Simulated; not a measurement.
**Run report: ZrGa₃, geometry relaxation (part 1 of 2)**

- system: ZrGa₃ (4 atoms in the cell)
- method: DFT LDA, scalar-relativistic, plane waves, PAW, no spin polarisation

The structure derives from an entry of the Crystallography Open Database. It belongs to a series of runs on one base structure; here: relaxed at 8 GPa.

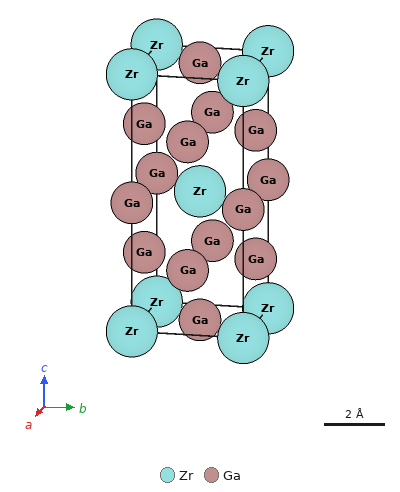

*The starting structure (spheres-only view of the cell 2 times as large as that of the calculation, set on its symmetry axes, seen slightly off an axis). An atom can appear more than once, as a periodic image.*

### The input
```yaml
crystal:
  lattice:
    - [-1.9139060784, 1.9139060784, 4.472868541]
    - [1.9139060784, -1.9139060784, 4.472868541]
    - [1.9139060784, 1.9139060784, -4.472868541]
  atoms:
    - { symbol: Zr, position: [0.0, 0.0, 0.0] }
    - { symbol: Ga, position: [0.5, 0.5, 0.0] }
    - { symbol: Ga, position: [0.75, 0.25, 0.5] }
    - { symbol: Ga, position: [0.25, 0.75, 0.5] }
basis:
  ecutwfc: 420
kpoints:
  mp_grid: { grid: [14, 14, 14] }
hamiltonian:
  xc: lda
scf:
  occupations: { method: fermi_dirac, width: 0.15 }
output:
  forces: true
  stress: true
  eigenvalues: true
relax:
  adjacent_minimum: "off"
  f_tol: 0.001
  max_steps: 60
  cell: { stress_tol: 0.02, p_target: 8.0 }
```

Machine: 1 thread of Arm Neoverse V1, 24 GiB of memory available, shared host.

Launch command:
```bash
dft run input.yaml --threads 1 --pin off --max-ram 3072MiB --backend cpu --events-out ev --progress --plain --runs-dir out
```

### Output
```
band count auto-derived: 32 (N_el = 51.0; filled up to band 26; 31 by the electrons, moments and atoms)
Engine: dft, aarch64-unknown-linux-gnu
Pseudopotentials: kind: paw
Pseudopotential: Zr, paw, valence charge 12, recommended cutoff 420 eV (normal), Zr.paw
Pseudopotential: Ga, paw, valence charge 13, recommended cutoff 420 eV (normal), Ga.paw
Functional definition: SPW92
  exchange = slater_x
  correlation = pw_c
Crystal: 4 atoms, lattice volume = 65.537 Å³
Basis set: ecut = 420 eV, 1299 PW (Γ)
Bands: 32, of which v1, the nominal top of the filled ones, is band 26 counted from 1 (25 counted from 0)
Symmetry: 16 space group operations
Space group: I4/mmm (ITA 139), of the structure as read, at distance tolerance 4.0e-5 Å
k-points: 244 of 2744
Non-local potential: Zr, projectors of the file, l = 0: 3, l = 1: 2, l = 2: 2, l = 3: 2
Non-local potential: Ga, projectors of the file, l = 0: 2, l = 1: 2, l = 2: 3, l = 3: 1
PAW form: soft (Blöchl's): semilocal exchange-correlation on the pseudo side does not see the compensation charge
PAW frozen core: Zr, regenerated for the run's functional, and the local potential with it (the file was generated under x = pbe(κ = 0.804, μ = 0.2195149727645171), c = pbe(β = 0.06672455060314922))
PAW frozen core: Ga, regenerated for the run's functional, and the local potential with it (the file was generated under x = pbe(κ = 0.804, μ = 0.2195149727645171), c = pbe(β = 0.06672455060314922))
PAW one-centre angular grid: Zr, 590 points (default); XC on 64 Gauss nodes
PAW one-centre angular grid: Ga, 590 points (default); XC on 64 Gauss nodes
Initial density: superposition of atomic densities (neutral atoms: chi_scale 0, normalization atom), corrected by the library's trained network
Initial wavefunctions: pseudopotential atomic-orbital guess
Functional: x = slater, c = lda
SCF iter   1: F=—  HF=-15200.635099 eV  |F-HF|=—  |Δ(HF+E_count)|=         —  Δρ=6.98e-3  dr2=1.77e-2  ethr=1.77e-3  ⟨swp⟩=5.3  Hψ=33572  notcnv=0
preconditioner: auto → Kerker (q_TF=auto, 2.617 Å⁻¹)  [metal: Δε(μ)=0.020 eV  Ē_g=16.699 eV  σ=0.150 eV  W_gap=0.03  n_scr=14 (ndim 8)  ℏωp=32.1 eV  f_vac=0.000  D(μ)=1.12/eV (n_scr^D=2)]
SCF iter   2: F=—  HF=-15200.630822 eV  |F-HF|=—  |Δ(HF+E_count)|=   4.28e-3  Δρ=3.23e-3  dr2=4.75e-3  ethr=3.46e-5  ⟨swp⟩=2.4  Hψ=14581  notcnv=0
SCF iter   3: F=—  HF=-15200.629880 eV  |F-HF|=—  |Δ(HF+E_count)|=   9.42e-4  Δρ=1.23e-3  dr2=4.45e-4  ethr=9.32e-6  ⟨swp⟩=3.0  Hψ=13693  notcnv=0
SCF iter   4: F=—  HF=-15200.629625 eV  |F-HF|=—  |Δ(HF+E_count)|=   2.54e-4  Δρ=3.52e-4  dr2=1.06e-4  ethr=8.72e-7  ⟨swp⟩=2.0  Hψ=11481  notcnv=0
SCF iter   5: F=—  HF=-15200.629595 eV  |F-HF|=—  |Δ(HF+E_count)|=   3.03e-5  Δρ=6.26e-5  dr2=3.92e-6  ethr=2.08e-7  ⟨swp⟩=3.0  Hψ=14122  notcnv=0
SCF iter   6: F=—  HF=-15200.629595 eV  |F-HF|=—  |Δ(HF+E_count)|=   6.27e-7  Δρ=1.39e-5  dr2=1.69e-7  ethr=7.68e-9  ⟨swp⟩=2.0  Hψ=12496  notcnv=0
SCF iter   7: F=-15200.629594 eV  HF=-15200.629595 eV  |F-HF|=4.04e-8  |Δ(HF+E_count)|=   3.66e-8  Δρ=5.78e-6  dr2=2.05e-8  ethr=1.96e-10  ⟨swp⟩=4.1  Hψ=26602  notcnv=0
the search or the solves at the SCF's close seem to have found levels that the self-consistency loop had missed (the run counts 1). By its estimate they hold under 1e-12 electrons; where the run keeps them, the occupations were computed again with them
SCF 1 converged in 7 iterations: F = -15200.629594 eV  dr2 = 2.05e-8
  greatest PAW one-centre occupation: 0.997 electrons in one spin orbital (limit 2), on the Zr atom at site 0 (counted from 0), in its partial waves of l = 0
relax step   1: F+E_penalty+E_count = -15200.62959447 eV  Δ(F+E_penalty+E_count) = +0.000e0 eV  max|allowed force component| = 2.255e-17 eV/Å  Δτ_max = 0.0000 Å  P = +0.001 GPa  Ω = 65.537 Å³  (7 SCF iters, dr2 threshold 1.00e-7 eV, accepted)
Crystal: 4 atoms, lattice volume = 58.807 Å³
Basis set: ecut = 420 eV, 1147 PW (Γ)
Initial density: handed on by an earlier stage of this run
Initial wavefunctions: those handed on with the density
iter 1 solved again at ethr=2.17e-4 eV; its pass at ethr=3.10e-3 eV (dr2=1.11e-1 eV) is discarded
SCF iter   1: F=—  HF=-15200.351962 eV  |F-HF|=—  |Δ(HF+E_count)|=         —  Δρ=9.26e-3  dr2=1.12e-1  ethr=2.17e-4  ⟨swp⟩=1.3  Hψ=39382  notcnv=0
preconditioner: auto → Kerker (q_TF=auto, 2.664 Å⁻¹)  [metal: Δε(μ)=0.006 eV  Ē_g=17.015 eV  σ=0.150 eV  W_gap=0.01  n_scr=14 (ndim 8)  ℏωp=33.9 eV  f_vac=0.000  D(μ)=1.11/eV (n_scr^D=10)]
SCF iter   2: F=—  HF=-15200.327569 eV  |F-HF|=—  |Δ(HF+E_count)|=   2.44e-2  Δρ=4.33e-3  dr2=2.65e-2  ethr=2.17e-4  ⟨swp⟩=2.8  Hψ=13265  notcnv=0
SCF iter   3: F=—  HF=-15200.319237 eV  |F-HF|=—  |Δ(HF+E_count)|=   8.33e-3  Δρ=2.51e-3  dr2=4.88e-3  ethr=5.20e-5  ⟨swp⟩=2.0  Hψ=12977  notcnv=0
SCF iter   4: F=—  HF=-15200.316986 eV  |F-HF|=—  |Δ(HF+E_count)|=   2.25e-3  Δρ=7.61e-4  dr2=3.62e-4  ethr=9.57e-6  ⟨swp⟩=2.0  Hψ=13070  notcnv=0
SCF iter   5: F=—  HF=-15200.316990 eV  |F-HF|=—  |Δ(HF+E_count)|=   3.61e-6  Δρ=2.34e-4  dr2=2.32e-5  ethr=7.10e-7  ⟨swp⟩=2.0  Hψ=14036  notcnv=0
SCF iter   6: F=—  HF=-15200.316983 eV  |F-HF|=—  |Δ(HF+E_count)|=   6.95e-6  Δρ=4.46e-5  dr2=1.21e-6  ethr=4.56e-8  ⟨swp⟩=2.0  Hψ=12483  notcnv=0
SCF iter   7: F=—  HF=-15200.316983 eV  |F-HF|=—  |Δ(HF+E_count)|=   1.62e-7  Δρ=1.96e-5  dr2=2.06e-7  ethr=7.84e-10  ⟨swp⟩=6.6  Hψ=37303  notcnv=0
SCF iter   8: F=-15200.316982 eV  HF=-15200.316982 eV  |F-HF|=1.32e-7  |Δ(HF+E_count)|=   1.67e-7  Δρ=9.42e-6  dr2=4.24e-8  ethr=4.04e-10  ⟨swp⟩=5.1  Hψ=31726  notcnv=0
SCF 2 converged in 8 iterations: F = -15200.316982 eV  dr2 = 4.24e-8
relax step   2: F+E_penalty+E_count = -15200.31698236 eV  Δ(F+E_penalty+E_count) = +3.126e-1 eV  max|allowed force component| = 3.816e-17 eV/Å  Δτ_max = 0.0000 Å  P = +16.164 GPa  Ω = 58.807 Å³  energy of the carried Pulay correction = +1.550e-3 eV  (8 SCF iters, dr2 threshold 4.00e-7 eV, accepted)
Crystal: 4 atoms, lattice volume = 62.061 Å³
Basis set: ecut = 420 eV, 1219 PW (Γ)
iter 1 solved again at ethr=6.45e-5 eV; its pass at ethr=3.10e-3 eV (dr2=3.29e-2 eV) is discarded
SCF iter   1: F=—  HF=-15200.565662 eV  |F-HF|=—  |Δ(HF+E_count)|=         —  Δρ=4.84e-3  dr2=3.26e-2  ethr=6.45e-5  ⟨swp⟩=1.0  Hψ=42751  notcnv=0
preconditioner: auto → Kerker (q_TF=auto, 2.640 Å⁻¹)  [metal: Δε(μ)=0.021 eV  Ē_g=17.065 eV  σ=0.150 eV  W_gap=0.04  n_scr=14 (ndim 8)  ℏωp=33.0 eV  f_vac=0.000  D(μ)=1.07/eV (n_scr^D=2)]
SCF iter   2: F=—  HF=-15200.558602 eV  |F-HF|=—  |Δ(HF+E_count)|=   7.06e-3  Δρ=2.33e-3  dr2=7.85e-3  ethr=6.39e-5  ⟨swp⟩=2.1  Hψ=9856  notcnv=0
SCF iter   3: F=—  HF=-15200.556116 eV  |F-HF|=—  |Δ(HF+E_count)|=   2.49e-3  Δρ=1.15e-3  dr2=1.06e-3  ethr=1.54e-5  ⟨swp⟩=2.0  Hψ=12789  notcnv=0
SCF iter   4: F=—  HF=-15200.555611 eV  |F-HF|=—  |Δ(HF+E_count)|=   5.05e-4  Δρ=3.87e-4  dr2=8.46e-5  ethr=2.07e-6  ⟨swp⟩=2.0  Hψ=13053  notcnv=0
SCF iter   5: F=—  HF=-15200.555616 eV  |F-HF|=—  |Δ(HF+E_count)|=   5.25e-6  Δρ=9.06e-5  dr2=4.76e-6  ethr=1.66e-7  ⟨swp⟩=2.0  Hψ=14031  notcnv=0
SCF iter   6: F=-15200.555614 eV  HF=-15200.555615 eV  |F-HF|=2.76e-7  |Δ(HF+E_count)|=   1.78e-6  Δρ=2.06e-5  dr2=2.85e-7  ethr=7.84e-10  ⟨swp⟩=3.2  Hψ=33311  notcnv=0
the search or the solves at the SCF's close seem to have found levels that the self-consistency loop had missed (the run counts 1). By its estimate they hold under 1e-12 electrons; where the run keeps them, the occupations were computed again with them
SCF 3 converged in 6 iterations: F = -15200.555614 eV  dr2 = 2.85e-7
relax step   3: F+E_penalty+E_count = -15200.55561438 eV  Δ(F+E_penalty+E_count) = -2.386e-1 eV  max|allowed force component| = 2.602e-17 eV/Å  Δτ_max = 0.0000 Å  P = +7.250 GPa  Ω = 62.061 Å³  energy of the carried Pulay correction = +7.780e-4 eV  (6 SCF iters, dr2 threshold 4.00e-7 eV, accepted)
Crystal: 4 atoms, lattice volume = 61.780 Å³
iter 1 solved again at ethr=4.17e-7 eV; its pass at ethr=3.10e-3 eV (dr2=2.13e-4 eV) is discarded
SCF iter   1: F=—  HF=-15200.542418 eV  |F-HF|=—  |Δ(HF+E_count)|=         —  Δρ=3.99e-4  dr2=2.35e-4  ethr=4.17e-7  ⟨swp⟩=2.0  Hψ=35306  notcnv=0
preconditioner: auto → Kerker (q_TF=auto, 2.642 Å⁻¹)  [metal: Δε(μ)=0.013 eV  Ē_g=16.967 eV  σ=0.150 eV  W_gap=0.02  n_scr=14 (ndim 8)  ℏωp=33.1 eV  f_vac=0.000  D(μ)=1.08/eV (n_scr^D=2)]
SCF iter   2: F=—  HF=-15200.542368 eV  |F-HF|=—  |Δ(HF+E_count)|=   4.99e-5  Δρ=1.88e-4  dr2=5.56e-5  ethr=4.17e-7  ⟨swp⟩=2.6  Hψ=11900  notcnv=0
SCF iter   3: F=—  HF=-15200.542351 eV  |F-HF|=—  |Δ(HF+E_count)|=   1.70e-5  Δρ=9.45e-5  dr2=7.76e-6  ethr=1.09e-7  ⟨swp⟩=2.0  Hψ=12745  notcnv=0
SCF iter   4: F=—  HF=-15200.542348 eV  |F-HF|=—  |Δ(HF+E_count)|=   3.43e-6  Δρ=3.16e-5  dr2=6.43e-7  ethr=1.52e-8  ⟨swp⟩=2.0  Hψ=13054  notcnv=0
SCF iter   5: F=-15200.542348 eV  HF=-15200.542348 eV  |F-HF|=2.32e-8  |Δ(HF+E_count)|=   1.77e-8  Δρ=7.86e-6  dr2=3.36e-8  ethr=7.84e-10  ⟨swp⟩=5.0  Hψ=33548  notcnv=0
SCF 4 converged in 5 iterations: F = -15200.542348 eV  dr2 = 3.36e-8
relax step   4: F+E_penalty+E_count = -15200.54234759 eV  Δ(F+E_penalty+E_count) = +1.327e-2 eV  max|allowed force component| = 2.082e-17 eV/Å  Δτ_max = 0.0000 Å  P = +7.934 GPa  Ω = 61.780 Å³  energy of the carried Pulay correction = +8.430e-4 eV  (5 SCF iters, dr2 threshold 4.00e-7 eV, accepted)
Crystal: 4 atoms, lattice volume = 61.754 Å³
iter 1 solved again at ethr=4.60e-9 eV; its pass at ethr=3.10e-3 eV (dr2=2.34e-6 eV) is discarded
SCF iter   1: F=—  HF=-15200.541051 eV  |F-HF|=—  |Δ(HF+E_count)|=         —  Δρ=3.81e-5  dr2=2.54e-6  ethr=4.60e-9  ⟨swp⟩=2.1  Hψ=34140  notcnv=0
preconditioner: auto → Kerker (q_TF=auto, 2.643 Å⁻¹)  [metal: Δε(μ)=0.014 eV  Ē_g=16.977 eV  σ=0.150 eV  W_gap=0.02  n_scr=14 (ndim 8)  ℏωp=33.1 eV  f_vac=0.000  D(μ)=1.08/eV (n_scr^D=2)]
SCF iter   2: F=—  HF=-15200.541050 eV  |F-HF|=—  |Δ(HF+E_count)|=   4.90e-7  Δρ=1.95e-5  dr2=6.89e-7  ethr=4.60e-9  ⟨swp⟩=2.3  Hψ=10995  notcnv=0
SCF iter   3: F=—  HF=-15200.541050 eV  |F-HF|=—  |Δ(HF+E_count)|=   1.80e-7  Δρ=1.01e-5  dr2=1.05e-7  ethr=1.35e-9  ⟨swp⟩=2.8  Hψ=13226  notcnv=0
SCF iter   4: F=-15200.541050 eV  HF=-15200.541050 eV  |F-HF|=6.44e-9  |Δ(HF+E_count)|=   4.34e-8  Δρ=3.51e-6  dr2=1.11e-8  ethr=2.43e-11  ⟨swp⟩=3.0  Hψ=32561  notcnv=0
SCF 5 converged in 4 iterations: F = -15200.541050 eV  dr2 = 1.11e-8
relax step   5: F+E_penalty+E_count = -15200.54104989 eV  Δ(F+E_penalty+E_count) = +1.298e-3 eV  max|allowed force component| = 6.939e-18 eV/Å  Δτ_max = 0.0000 Å  P = +7.999 GPa  Ω = 61.754 Å³  energy of the carried Pulay correction = +8.490e-4 eV  (4 SCF iters, dr2 threshold 1.24e-8 eV, accepted)
Initial wavefunctions: pseudopotential atomic-orbital guess (no wavefunctions were taken with the density)
iter 1 solved again at ethr=2.56e-9 eV; its pass at ethr=3.10e-3 eV (dr2=1.30e-6 eV) is discarded
SCF iter   1: F=—  HF=-15200.540232 eV  |F-HF|=—  |Δ(HF+E_count)|=         —  Δρ=5.88e-5  dr2=6.37e-7  ethr=2.56e-9  ⟨swp⟩=3.4  Hψ=56111  notcnv=0
preconditioner: auto → Kerker (q_TF=auto, 2.643 Å⁻¹)  [metal: Δε(μ)=0.014 eV  Ē_g=16.978 eV  σ=0.150 eV  W_gap=0.02  n_scr=14 (ndim 8)  ℏωp=33.1 eV  f_vac=0.000  D(μ)=1.08/eV (n_scr^D=2)]
SCF iter   2: F=—  HF=-15200.540232 eV  |F-HF|=—  |Δ(HF+E_count)|=   2.86e-7  Δρ=5.86e-5  dr2=1.01e-6  ethr=1.25e-9  ⟨swp⟩=2.0  Hψ=12896  notcnv=0
SCF iter   3: F=—  HF=-15200.540232 eV  |F-HF|=—  |Δ(HF+E_count)|=   8.98e-8  Δρ=1.88e-5  dr2=1.09e-7  ethr=1.25e-9  ⟨swp⟩=2.1  Hψ=11829  notcnv=0
SCF iter   4: F=—  HF=-15200.540232 eV  |F-HF|=—  |Δ(HF+E_count)|=   1.24e-7  Δρ=3.13e-6  dr2=5.28e-9  ethr=2.13e-10  ⟨swp⟩=2.0  Hψ=12150  notcnv=0
SCF iter   5: F=—  HF=-15200.540232 eV  |F-HF|=—  |Δ(HF+E_count)|=   8.54e-9  Δρ=6.03e-7  dr2=2.08e-10  ethr=1.04e-11  ⟨swp⟩=2.0  Hψ=13052  notcnv=0
SCF iter   6: F=—  HF=-15200.540232 eV  |F-HF|=—  |Δ(HF+E_count)|=  5.09e-11  Δρ=1.09e-7  dr2=9.35e-12  ethr=1.00e-12  ⟨swp⟩=2.2  Hψ=13052  notcnv=0
SCF iter   7: F=-15200.540232 eV  HF=-15200.540232 eV  |F-HF|=0.00e0  |Δ(HF+E_count)|=    0.00e0  Δρ=6.86e-8  dr2=2.21e-12  ethr=1.00e-12  ⟨swp⟩=5.1  Hψ=33116  notcnv=0
SCF 6 converged in 7 iterations: F = -15200.540232 eV  dr2 = 2.21e-12
relax step   6: F+E_penalty+E_count = -15200.54023152 eV  Δ(F+E_penalty+E_count) = +8.184e-4 eV  max|allowed force component| = 1.908e-17 eV/Å  Δτ_max = 0.0000 Å  P = +7.997 GPa  Ω = 61.754 Å³  stress off target by 4.05e-3 GPa  SCF on the basis re-selected at this cell (its energy is not comparable with the rows above)  (7 SCF iters)
```

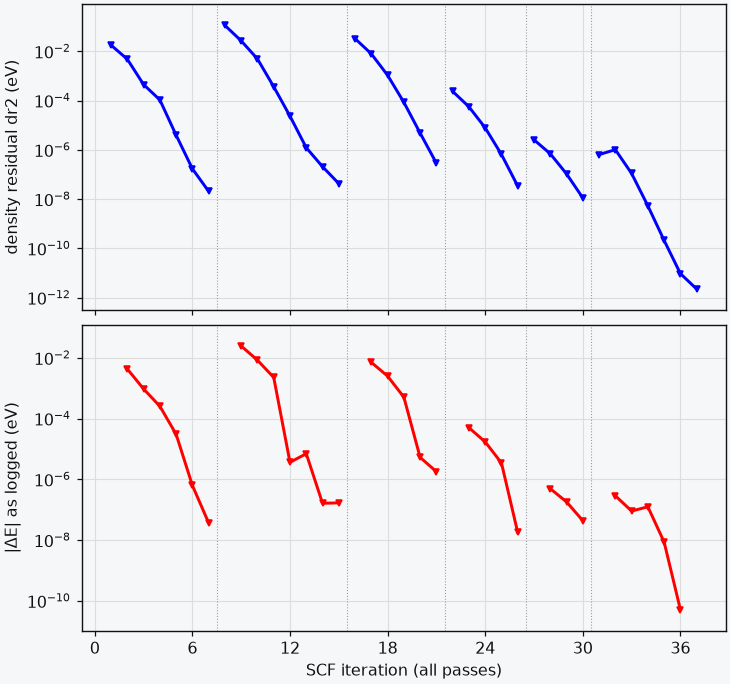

*Convergence of the self-consistent field: density residual dr2 and size of the energy change against the SCF iteration. The dotted lines part the SCF passes of the relaxation: geometry steps, rejected trials and re-solves on a re-selected basis.*

The 6 passes take 4 to 8 iterations each, 37 in all.
